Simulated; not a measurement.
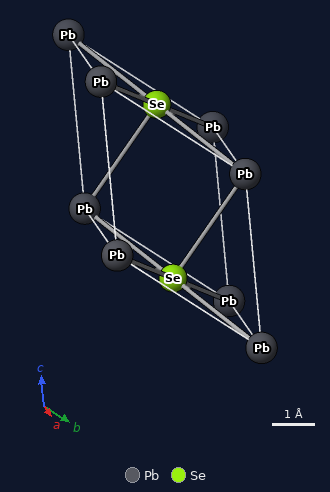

*The structure as given in the input (ball-and-stick view of the reduced cell, seen slightly off an axis).*

Single-point calculation of PbSe

PbSe (2 atoms in the cell), computed with DFT, r2SCAN, PAW with the program's default frozen-core files, scalar-relativistic; levels at fixed fractional wave vectors of a strained or displaced cell, no spin polarisation.

The structure derives from an entry of the Crystallography Open Database. It belongs to a series of runs on one base structure; here: film at in-plane strain -0.005.

The input:
```yaml
crystal:
  lattice:
    - [3.07415908728, 3.07415908728, 0.0]
    - [-3.07415908728, 3.07415908728, 0.0]
    - [0.0, 3.07415908728, 3.09129710834]
  atoms:
    - { symbol: Pb, position: [0.0, 0.0, 0.0] }
    - { symbol: Se, position: [0.5, 0.5, 0.0] }
kpoints:
  mp_grid: { grid: [6, 6, 6] }
scf:
  occupations: { method: fixed }
  convergence: { dr2_threshold: 1.0e-10 }
hamiltonian:
  xc: r2scan
  pseudopotentials: { kind: paw }
output:
  forces: true
  stress: true
  eigenstates:
    kpoints:
      - [0.0, 0.0, 0.0]
      - [0.5, 0.0, 0.0]
      - [0.0, 0.5, 0.5]
      - [0.0, -0.5, 0.0]
      - [0.5, 0.0, 0.5]
      - [-0.5, -0.5, -0.5]
      - [-0.5, 0.5, 0.0]
      - [0.0, 0.0, -0.5]
  eigenvalues: true
```

Command:
```bash
dft run input.yaml --threads 1 --pin off --max-ram 3072MiB --backend cpu --events-out ev --progress --plain --runs-dir out
```

Output:
```
Engine: dft, x86_64-unknown-linux-gnu
Pseudopotentials: kind: paw
Pseudopotential: Pb, paw, valence charge 14, recommended cutoff 500 eV (meta_gga), Pb.paw
Pseudopotential: Se, paw, valence charge 16, recommended cutoff 500 eV (meta_gga), Se.paw
Functional definition: r2SCAN
  parameter k0 = 0.174
  parameter k1 = 0.065
  parameter a1 = 4.9479
  exchange = r2scan_x(k0 = k0, k1 = k1, a1 = a1)
  correlation = r2scan_c
Crystal: 2 atoms, lattice volume = 58.428 Å³
Basis set: ecut = 500 eV, 1459 PW (Γ), exchange–correlation on 128×128×128 points (64 copies of the dense FFT grid, shifted against one another)
Bands: 19, of which v1, the nominal top of the filled ones, is band 15 counted from 1 (14 counted from 0)
Symmetry: 16 space group operations
Space group: I4/mmm (ITA 139), of the structure as read, at distance tolerance 3.9e-5 Å
k-points: 30 of 216
Non-local potential: Pb, projectors of the file, l = 0: 2, l = 1: 2, l = 2: 2, l = 3: 2
Non-local potential: Se, projectors of the file, l = 0: 2, l = 1: 2, l = 2: 3, l = 3: 1
PAW form: soft (Blöchl's): semilocal exchange-correlation on the pseudo side does not see the compensation charge
PAW frozen core: Pb, regenerated for the run's functional (the file was generated under x = pbe(κ = 0.804, μ = 0.2195149727645171), c = pbe(β = 0.06672455060314922))
PAW frozen core: Se, regenerated for the run's functional (the file was generated under x = pbe(κ = 0.804, μ = 0.2195149727645171), c = pbe(β = 0.06672455060314922))
PAW one-centre angular grid: Pb, 590 points (default); XC on 160 Gauss nodes
PAW one-centre angular grid: Se, 590 points (default); XC on 160 Gauss nodes
Initial density: superposition of atomic densities (neutral atoms: chi_scale 0, normalization atom), corrected by the library's trained network
Initial wavefunctions: pseudopotential atomic-orbital guess
Functional: x = r2scan, c = r2scan; τ floored in thin density (d = 2e-4 eV/Å³)
SCF iter   1: F=—  HF=-17400.335484 eV  |F-HF|=—  |Δ(HF+E_count)|=         —  Δρ=6.15e-3  dr2=2.53e-2  dr2_τ=3.64e-3  ethr=1.77e-3  ⟨swp⟩=5.0  Hψ=2333  notcnv=0  defer=49
preconditioner: auto → none  [insulator: Δε(μ)=0.662 eV  Ē_g=16.077 eV  n_scr=14 (ndim 8)  ℏωp=21.7 eV  f_vac=0.023  ε∞_Penn≈2.8]
SCF iter   2: F=—  HF=-17400.333753 eV  |F-HF|=—  |Δ(HF+E_count)|=   1.73e-3  Δρ=1.74e-3  dr2=1.22e-3  dr2_τ=2.99e-4  ethr=8.45e-5  ⟨swp⟩=2.1  Hψ=1178  notcnv=0  defer=55
SCF iter   3: F=—  HF=-17400.333826 eV  |F-HF|=—  |Δ(HF+E_count)|=   7.24e-5  Δρ=6.89e-4  dr2=3.11e-4  dr2_τ=1.08e-5  ethr=4.07e-6  ⟨swp⟩=2.1  Hψ=1088  notcnv=0  defer=57
SCF iter   4: F=—  HF=-17400.333843 eV  |F-HF|=—  |Δ(HF+E_count)|=   1.78e-5  Δρ=2.76e-4  dr2=2.62e-5  dr2_τ=1.70e-6  ethr=1.04e-6  ⟨swp⟩=2.0  Hψ=771  notcnv=0  defer=57
SCF iter   5: F=—  HF=-17400.333852 eV  |F-HF|=—  |Δ(HF+E_count)|=   8.78e-6  Δρ=4.92e-5  dr2=7.30e-7  dr2_τ=2.19e-8  ethr=8.75e-8  ⟨swp⟩=2.8  Hψ=861  notcnv=0  defer=3
SCF iter   6: F=—  HF=-17400.333854 eV  |F-HF|=—  |Δ(HF+E_count)|=   1.40e-6  Δρ=1.66e-5  dr2=6.96e-8  dr2_τ=2.79e-9  ethr=2.43e-9  ⟨swp⟩=2.0  Hψ=1007  notcnv=0  defer=2
SCF iter   7: F=—  HF=-17400.333854 eV  |F-HF|=—  |Δ(HF+E_count)|=   5.91e-8  Δρ=1.30e-6  dr2=8.88e-10  dr2_τ=2.02e-11  ethr=2.32e-10  ⟨swp⟩=2.9  Hψ=999  notcnv=0  defer=2
SCF iter   8: F=-17400.333854 eV  HF=-17400.333854 eV  |F-HF|=1.09e-11  |Δ(HF+E_count)|=  4.66e-10  Δρ=1.13e-7  dr2=3.73e-12  dr2_τ=1.98e-13  ethr=1.00e-12  ⟨swp⟩=7.0  Hψ=2962  notcnv=0
SCF 1 converged in 8 iterations: F = -17400.333854 eV  dr2 = 3.73e-12
  greatest PAW one-centre occupation: 1.000 electrons in one spin orbital (limit 2), on the Se atom at site 1 (counted from 0), in its partial waves of l = 2
NSCF: frozen V_eff on 8 k-points
SCF converged after 8 iterations
Free energy (F): -17400.333854 eV
Harris-Foulkes:  -17400.333854 eV  (|F-HF|=1.09e-11)
Internal energy: -17400.333854 eV  (E = F + TS)
E sigma→0 (E₀):  -17400.333854 eV
Fermi energy:    8.565374 eV
--- Per-component energies (eV) ---
  E_band       = -453.695857
  E_kinetic    = 405.407481
  E_local      = -3561.183827  (includes V_loc(G=0)·N_el)
  E_nonlocal   = -244.734337
  E_hartree    = 1657.356380
  E_xc         = -307.359989
  E_vxc        = -251.529855  (∫ρ·V_xc dr)
  E_paw        = -12356.130011  (= ΣΔE_a)
  E_vpaw       = -132.033797  (= ΣTr[D̂ρ^β])
  E_aug_tail   = -0.000183  (compensation charges beyond the density's cutoff)
  E_vtau       = 15.665845  (kinetic-family band-sum trace: ∫τ·v_τ [+ j·A + Jᵃ·Aᵃ] dr)
  E_ewald      = -2992.890100
  E_core_change = -0.799268  (= ΣΔE_core)
  E_smearing   = -0.000000  (= −TS)
  E_closure    = -0.000000  (closes the sum)
  Σ components = -17400.333854   (vs F -17400.333854, Δ=0.00e0)
--- Forces (eV/Å), atoms counted from 1 ---
  atom   1  Pb     0.00000000    -0.00000000     0.00000000
  atom   2  Se     0.00000000    -0.00000000     0.00000000
  max |Σ_I F_I| component: 9.86e-31 eV/Å
--- Stress (GPa, compression-positive) ---
        0.661272      -0.000000       0.000000
        0.000000       0.661272       0.000000
        0.000000       0.000000      -0.001171
  P = ⅓ Tr σ = 0.4405 GPa (4.405 kbar)
--- Band table (eV; the first three rows and the last of 30) ---
  k-point 0: bands = ["-39.3809", "-39.3805", "-39.3775", "-39.3772", "-39.3772", "-8.9122", "-8.9122", "-8.9105", "-8.9046", "-8.9013", "-5.4116", "2.2062", "6.6111", "6.6111", "6.6610", "13.4835", "13.6129", "13.6129", "15.5500"]
  k-point 1: bands = ["-39.3809", "-39.3805", "-39.3775", "-39.3772", "-39.3772", "-8.9243", "-8.9145", "-8.9025", "-8.9025", "-8.8970", "-5.1328", "1.5091", "6.2518", "6.2518", "7.6622", "10.8508", "13.4851", "13.4851", "14.2126"]
  k-point 2: bands = ["-39.3809", "-39.3805", "-39.3775", "-39.3771", "-39.3771", "-8.9876", "-8.9225", "-8.8885", "-8.8822", "-8.8822", "-4.4380", "0.9315", "5.3881", "5.6008", "5.6008", "12.7450", "13.0705", "14.0167", "14.0167"]
  k-point 29: bands = ["-39.3809", "-39.3804", "-39.3773", "-39.3772", "-39.3771", "-9.0046", "-8.9150", "-8.8991", "-8.8866", "-8.8683", "-3.9579", "0.5734", "3.9213", "4.7477", "6.9042", "11.7614", "13.3208", "14.4270", "15.5160"]
```

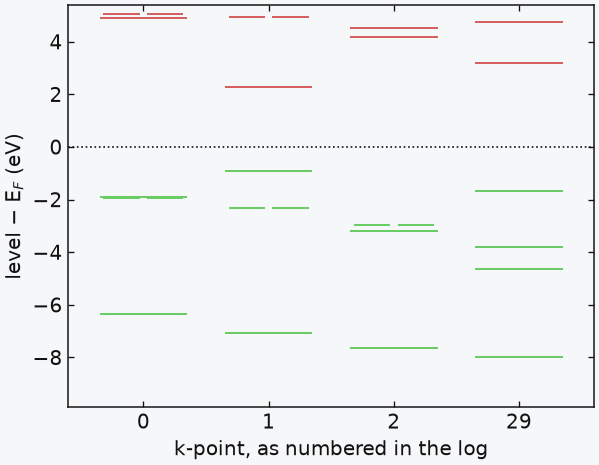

*Kohn–Sham levels near the Fermi level (dotted) at the few k-points that the log prints; levels within 0.02 eV of each other stand side by side.*

Among these points the highest filled and lowest empty levels are 3.19 eV apart; the gap on the full mesh, 0.64 eV, has an edge at a point that isn't printed.

Results in brief:

| quantity | value |
| --- | --- |
| outcome | converged |
| space group (tolerance 0.01 Å) | I4/mmm (139) |
| electrons treated | 30 |
| free energy | −17400.3339 eV |
| Fermi energy | 8.565 eV |
| gap on the k-point mesh | 0.64 eV |
| pressure | 0.44 GPa |
| largest force (length of the vector) | under 0.001 eV/Å |
| hardware | 1 thread of Intel Xeon (Granite Rapids), 64 GiB of memory available, shared host |
| wall time | 4.2 s |
| peak memory | 0.54 GiB |

Notes:

Spin–orbit coupling is left out, which matters for Pb.
